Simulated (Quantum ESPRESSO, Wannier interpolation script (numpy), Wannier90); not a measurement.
# Strain and the Hall conductivities of Au, part 2 of 2

How sensitive is the Hall response of Au to the lattice?

Quantum ESPRESSO and Wannier90; PBE, plane waves, spinors with spin–orbit coupling; Wannier interpolation.

So far, spin Hall conductivity: step 6 (sums over the zone) 360.

The database entry behind the starting cell differs from later determinations by our own check (0.1 to 0.3 % short, probably kX units), so it need not match the best structure at ambient conditions.

**9. Berry-phase sums**

Level of this step: Wannier interpolation of PBE plane-wave DFT on spinors with spin-orbit coupling, PseudoDojo norm-conserving fully relativistic potentials; rigid bands, intrinsic parts (Wannier interpolation script (numpy)).

The same sums are made on Wannier90's model.

berry.in reads:

```
seed = w
model = wannier90
reduce_mesh = true
fermi_energy = 21.18810
temperature = 300
threads = 4
electrons = 11
meshes = 42 42 42  90 90 90  132 132 132
outer_window = 10.84 59.17
frozen_window = 10.84 24.19
broadening = 0.1
```

On the command line:

```console
python berry.py berry.in
```

Output:

```text
Wannier interpolation of Berry-phase quantities

 bands 38, functions 18, k-points 216 (6 6 6), neighbours 10
 states in the outer window: 32 to 36; frozen: 10 to 12
 subspace: Omega_I = 13.7426 A^2 [...]; least singular value of the projections 1.66e-01; [...]; share on the trial orbitals 0.9961
 total spread 23.6329 A^2
   n      centre (A)                     spread (A^2)
   1    0.0000    0.0000    0.0000     1.8118
   2    0.0000    0.0000    0.0000     1.8118
   3    0.0000    0.0000    0.0000     1.9598
   4    0.0000    0.0000    0.0000     1.9598
   5    0.0000    0.0000    0.0000     2.0552
   6    0.0000    0.0000    0.0000     2.0552
[...]
sums are averaged over 32 operations of the point group (16 with time reversal)
 Fermi level of the model for 11 electrons at 300 K: 21.0810 eV (-107 meV from the typed one)
 model ready after 7 s

 anomalous Hall conductivity at the Fermi level (S/cm)
   mesh            T = 0: yz          zx          xy    |  T: yz          zx          xy       seconds   points summed
   42   42   42          0.0         0.0         0.0  |         0.0         0.0         0.0      10.4     74088
   90   90   90          0.0         0.0         0.0  |         0.0         0.0         0.0       9.7     62208
  132  132  132          0.0         0.0         0.0  |         0.0         0.0         0.0      26.6    180144
 mesh 42 42 42: spin Hall z:xy x:yz y:zx     373.4     351.2     352.6; orbital    -901.3    -722.4    -763.5; Nernst   0.000   0.000   0.000
 mesh 90 90 90: spin Hall z:xy x:yz y:zx     373.4     351.0     352.3; orbital    -901.6    -722.3    -763.9; Nernst   0.000   0.000   0.000
 mesh 132 132 132: spin Hall z:xy x:yz y:zx     373.3     351.0     352.4; orbital    -901.4    -722.3    -763.6; Nernst   0.000   0.000   0.000
 largest part removed by the averaging on the shifted mesh 42 42 42 (noise of model and mesh): ahc 0, shc 0, ohc 1

 at the Fermi level, T = 300 K: states below 11.000, density of states 0.297 /eV a cell
[...]
plasma energies xx yy zz (eV):    8.795    8.795    8.740
[...]
spin Hall conductivity ((hbar/e) S/cm); rows current, columns field
   x         0.0        0.0        0.0
             0.0        0.0      351.0
             0.0     -352.4        0.0
   y         0.0        0.0     -351.0
             0.0        0.0        0.0
           352.4        0.0        0.0
   z         0.0      373.3        0.0
          -373.3        0.0        0.0
             0.0        0.0        0.0
 orbital (atom-centred) Hall conductivity ((hbar/e) S/cm); rows current, columns field
   x         0.0        0.0        0.0
             0.0        0.0     -722.3
             0.0      763.6        0.0
   y         0.0        0.0      722.3
             0.0        0.0        0.0
          -763.6        0.0        0.0
   z         0.0     -901.4        0.0
           901.4        0.0        0.0
             0.0        0.0        0.0
[...]
done after 54 s
```

Wall time 54 s (4 threads of Intel Xeon 6975P-C (Granite Rapids), shared host); peak memory 0.29 GiB.

Counting electrons on the dense mesh moves the Fermi energy by -107 meV from the typed one; the mesh and smearing of the self-consistent run and the miss of the model all enter. All sums of the script use the moved value.

The model follows the run's bands within 1.5 eV of the Fermi energy to 16 meV r.m.s. and 58 meV at worst, inside the 50 and 400 meV that were set as limits.

On the meshes from coarse to fine the spin Hall component z:xy at 300 K reads 373, 373 and 373 (hbar/e) S/cm. The last step changes it by under 1 %, so at the Fermi energy the sum has settled for this model.

**10. SCF on spinors, Quantum ESPRESSO**

The cell is changed (volume strain +0.060, counted from the unstrained cell), and the chain is run anew.

The cell differs from the one that the last finished run ended in (a 2.944 → 2.934 Å, b 2.944 → 2.934 Å, c 2.769 → 2.934 Å, α 61.9 → 60.0°, β 61.9 → 60.0°, γ 56.1 → 60.0°).

scf.in reads:

```
&control
  calculation = 'scf', prefix = 'w', outdir = './tmp', pseudo_dir = './pseudo'
/
&system
  ibrav = 0, nat = 1, ntyp = 1
  ecutwfc = 65
  occupations = 'smearing', smearing = 'fd', degauss = 0.003675
  nbnd = 29
  noncolin = .true., lspinorb = .true.
/
&electrons
  conv_thr = 1e-09, mixing_beta = 0.4, mixing_mode = 'plain', electron_maxstep = 100
/
CELL_PARAMETERS angstrom
 0.00000000 2.07491209 2.07491209
 2.07491209 0.00000000 2.07491209
 2.07491209 2.07491209 0.00000000
ATOMIC_SPECIES
 Au 1.0 Au.upf
ATOMIC_POSITIONS crystal
 Au 0.00000000 0.00000000 0.00000000
K_POINTS automatic
 9 9 9 0 0 0
```

On the command line:

```console
OMP_NUM_THREADS=1 mpirun -n 4 pw.x -nk 4 -in scf.in > scf.out
```

Output:

```text
[excerpt: banner, timings and solver notes left out]
[banner, memory and clock lines left out]
     bravais-lattice index     =            0
     lattice parameter (alat)  =       5.5452  a.u.
     unit-cell volume          =     120.5662 (a.u.)^3
     number of atoms/cell      =            1
     number of atomic types    =            1
     number of electrons       =        19.00
     number of Kohn-Sham states=           29
[...]
The total energy is F=E-TS. E is the sum of the following terms:
     one-electron contribution =     -87.52131276 Ry
     hartree contribution      =      53.84652536 Ry
     xc contribution           =     -50.67518905 Ry
     ewald contribution        =    -211.05950408 Ry
     convergence has been achieved in   8 iterations
     XML data file, charge density, pseudopotentials, collected wavefunctions
                                        0.00s GPU  (     303 calls)
                                        0.00s GPU  (     303 calls)
[key lines of the parts left out:]
!    total energy              =    -295.40952019 Ry
the Fermi energy is    19.4803 ev
```

The job ended after 7.8 s (4 MPI ranks).

This step gave:

* Fermi energy: 19.48 eV

The run, held to time reversal, converged; its Fermi energy lies at 19.48 eV on this program's zero.

**11. Wannier90**

Wannier90 is run for this member, with no localisation steps.

w.win reads:

```
num_wann = 18
num_bands = 38
exclude_bands = 1-8
dis_win_max = 55.18
dis_froz_max = 22.48
dis_num_iter = 40
dis_conv_tol = 1e-7
dis_mix_ratio = 0.8
num_iter = 0
conv_tol = 1e-6
conv_window = 4
num_print_cycles = 50
guiding_centres = true
spinors = true
spn_formatted = true
write_u_matrices = true
begin projections
f=0.000000,0.000000,0.000000:s;p;d
end projections
begin unit_cell_cart
ang
 0.00000000 2.07491209 2.07491209
 2.07491209 0.00000000 2.07491209
 2.07491209 2.07491209 0.00000000
end unit_cell_cart
begin atoms_frac
Au 0.00000000 0.00000000 0.00000000
end atoms_frac
mp_grid = 6 6 6
begin kpoints
 0.0000000000 0.0000000000 0.0000000000
 0.0000000000 0.0000000000 0.1666666667
 0.0000000000 0.0000000000 0.3333333333
 ... (the rest of the uniform mesh)
end kpoints
```

On the command line:

```console
OMP_NUM_THREADS=1 mpirun -n 4 wannier90.x w > wannier90.out
```

Output:

```text
[excerpt: banners, tables of k-points and intermediate centres left out]
                                    SYSTEM
                                    ------
                              Lattice Vectors (Ang)
                    a_1     0.000000   2.074912   2.074912
                    a_2     2.074912   0.000000   2.074912
                    a_3     2.074912   2.074912   0.000000
                   Unit Cell Volume:      17.86607  (Ang^3)
                        Reciprocal-Space Vectors (Ang^-1)
                    b_1    -1.514085   1.514085   1.514085
[...]
 All done: wannier90 exiting
```

Wannier90's subspace iteration was stopped at its cap, which is common practice; the check of the interpolation is the first test of the model.

Numbers from this step:

```yaml
gauge_invariant_spread: 14.25 Å²
diagonal_spread: 9.75e-4 Å²
off_diagonal_spread: 10.34 Å²
total_spread: 24.59 Å²
```

Interpolated by postw90 (geninterp) along a path through the zone, the model misses the run's bands near the Fermi energy by 22 meV r.m.s. (49 meV at most).

**12. Berry-phase sums**

The same sums are made on Wannier90's model.

berry.in reads:

```
seed = w
model = wannier90
reduce_mesh = true
fermi_energy = 19.48035
temperature = 300
threads = 4
electrons = 11
meshes = 42 42 42  90 90 90  132 132 132
outer_window = 9.86 55.18
frozen_window = 9.86 22.48
broadening = 0.1
```

On the command line:

```console
python berry.py berry.in
```

Output:

```text
Wannier interpolation of Berry-phase quantities

 bands 38, functions 18, k-points 216 (6 6 6), neighbours 8
 states in the outer window: 30 to 36; frozen: 10 to 14
 subspace: Omega_I = 14.2523 A^2 [...]; least singular value of the projections 1.80e-01; [...]; share on the trial orbitals 0.9957
 total spread 24.5930 A^2
   n      centre (A)                     spread (A^2)
   1    0.0000    0.0000    0.0000     1.9035
   2    0.0000    0.0000    0.0000     1.9035
   3    0.0000    0.0000    0.0000     2.1456
   4    0.0000    0.0000    0.0000     2.1456
   5    0.0000    0.0000    0.0000     2.1456
   6    0.0000    0.0000    0.0000     2.1456
[...]
sums are averaged over 96 operations of the point group (48 with time reversal)
 Fermi level of the model for 11 electrons at 300 K: 19.5044 eV (+24 meV from the typed one)
 model ready after 4 s

 anomalous Hall conductivity at the Fermi level (S/cm)
   mesh            T = 0: yz          zx          xy    |  T: yz          zx          xy       seconds   points summed
   42   42   42          0.0         0.0         0.0  |         0.0         0.0         0.0      11.2     74088
   90   90   90          0.0         0.0         0.0  |         0.0         0.0         0.0       4.0     25920
  132  132  132          0.0         0.0         0.0  |         0.0         0.0         0.0      10.7     70848
 mesh 42 42 42: spin Hall z:xy x:yz y:zx     350.9     350.9     350.9; orbital    -800.4    -800.4    -800.4; Nernst   0.000   0.000   0.000
 mesh 90 90 90: spin Hall z:xy x:yz y:zx     350.9     350.9     350.9; orbital    -800.0    -800.0    -800.0; Nernst   0.000   0.000   0.000
 mesh 132 132 132: spin Hall z:xy x:yz y:zx     350.7     350.7     350.7; orbital    -799.7    -799.7    -799.7; Nernst   0.000   0.000   0.000
 largest part removed by the averaging on the shifted mesh 42 42 42 (noise of model and mesh): ahc 0, shc 0, ohc 1

 at the Fermi level, T = 300 K: states below 11.000, density of states 0.310 /eV a cell
[...]
plasma energies xx yy zz (eV):    8.491    8.491    8.491
[...]
spin Hall conductivity ((hbar/e) S/cm); rows current, columns field
   x         0.0        0.0        0.0
             0.0        0.0      350.7
             0.0     -350.7        0.0
   y         0.0        0.0     -350.7
             0.0        0.0        0.0
           350.7        0.0        0.0
   z         0.0      350.7        0.0
          -350.7        0.0        0.0
             0.0        0.0        0.0
 orbital (atom-centred) Hall conductivity ((hbar/e) S/cm); rows current, columns field
   x         0.0        0.0        0.0
             0.0        0.0     -799.7
             0.0      799.7        0.0
   y         0.0        0.0      799.7
             0.0        0.0        0.0
          -799.7        0.0        0.0
   z         0.0     -799.7        0.0
           799.7        0.0        0.0
             0.0        0.0        0.0
[...]
done after 30 s
```

The job ended after 30 s (4 threads; peak memory 0.26 GiB; 1.8 min of CPU time).

Counting electrons on the dense mesh moves the Fermi energy by +24 meV from the typed one; the mesh and smearing of the self-consistent run and the miss of the model all enter. All sums of the script use the moved value.

The model follows the run's bands within 1.5 eV of the Fermi energy to 22 meV r.m.s. and 49 meV at worst, inside the 50 and 400 meV that were set as limits.

On the meshes from coarse to fine the spin Hall component z:xy at 300 K reads 351, 351 and 351 (hbar/e) S/cm. The last step changes it by under 1 %, so at the Fermi energy the sum has settled for this model.

**13. Side by side**

| run | spin Hall conductivity ((hbar/e) S/cm) | miss along the path near the Fermi energy, r.m.s. (eV) |
| --- | --- | --- |
| unstrained | 360 | 0.0165 |
| axial strain +0.080 | 373 | 0.0162 |
| volume strain +0.060 | 351 | 0.0218 |

The runs together, line z:xy. Table of spin Hall conductivity, z:xy by shift of the Fermi energy, zero at the neutral filling; values in (hbar/e) S/cm:

| shift of the Fermi energy (eV) | unstrained | axial strain +0.080 | volume strain +0.060 |
| --- | --- | --- | --- |
| -1.4 | 1046 | 999 | 1037 |
| -1.2 | 829 | 837 | 806 |
| -1.0 | 692 | 681 | 670 |
| -0.8 | 593 | 588 | 578 |
| -0.6 | 514 | 515 | 502 |
| -0.4 | 452 | 460 | 440 |
| -0.2 | 401 | 414 | 391 |
| 0.0 | 360 | 373 | 351 |
| 0.2 | 327 | 338 | 318 |
| 0.4 | 299 | 307 | 292 |
| 0.6 | 277 | 281 | 270 |
| 0.8 | 258 | 258 | 254 |
| 1.0 | 243 | 237 | 240 |
| 1.2 | 231 | 219 | 231 |
| 1.4 | 222 | 202 | 225 |

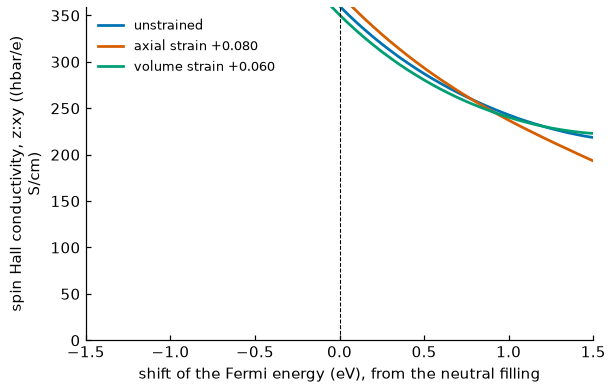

Spin Hall conductivity, z:xy, plotted against shift of the Fermi energy.

The three components z:xy, x:yz and y:zx, in (ħ/e) S/cm:

```csv
run,z:xy,x:yz,y:zx
unstrained,360,360,360
axial strain +0.080,373,351,352
volume strain +0.060,351,351,351
```

**14. Summary of results**

```
spin Hall conductivity z:xy, unstrained           : 360 (hbar/e) S/cm
spin Hall conductivity z:xy, axial strain +0.080  : 373 (hbar/e) S/cm
spin Hall conductivity z:xy, volume strain +0.060 : 351 (hbar/e) S/cm
```

The component that moves most, z:xy, spans 351 to 373 (ħ/e) S/cm over the 3 runs whose values stand. Axial strain changes the main axis by the stated share at fixed volume. Only the intrinsic part is computed; wherever there are carriers, scattering adds side-jump and skew parts of either sign.

[Logs and program files are shortened in this print: banners, set-up blocks, solver, clock and traceback lines can be left out without a mark of their own.]

[Logs are printed without paths, hosts, clocks, repeated set-up lines and the standing remarks that a program may print on its own settings, such as how far it seeks lower states.]

[Hosts, paths, dates, database ids (printed as entryN), source tags and the programs' standing remarks are cut or masked in the printed files.]

[Where a cell is said to come from a database of computed structures, the database is the Materials Project.]

[Lattice constants of own cells that a recipe calls measured were typed without a cited source.]

[This study's Quantum ESPRESSO runs used version 7.5.]
